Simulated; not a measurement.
# Atoms in HfSO

HfSO in the cubic space group P2₁3, a = 5.714 Å. Cell and atoms were relaxed with PBE.

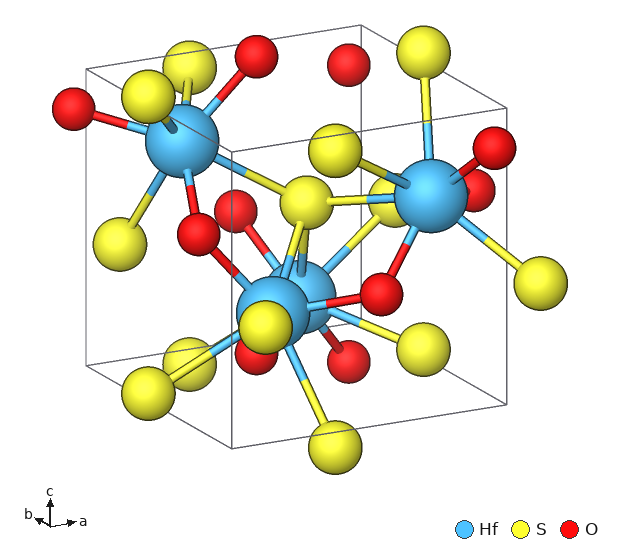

Thin lines mark the conventional cell. Atoms beyond the cell are drawn where they complete the neighbours of those inside.

Each Hf has four S and three O neighbours, three at 2.09 Å and four at 2.58–2.73 Å. Each S is bound to four Hf. Each O is bound to three Hf. Taken together, the bonds run through the whole crystal in three dimensions.

The conventional cell holds 4 formula units in 186.5 Å³, which makes a density of 8.07 g/cm³. Whether HfSO takes this structure at room conditions isn't tested here.

Cost of the run (cell relaxation, PBE, HfSO, 12 atoms, k-mesh 5×5×5, cutoff 420 eV): 36 s of wall time on 4 threads of Arm Neoverse V2, shared host.
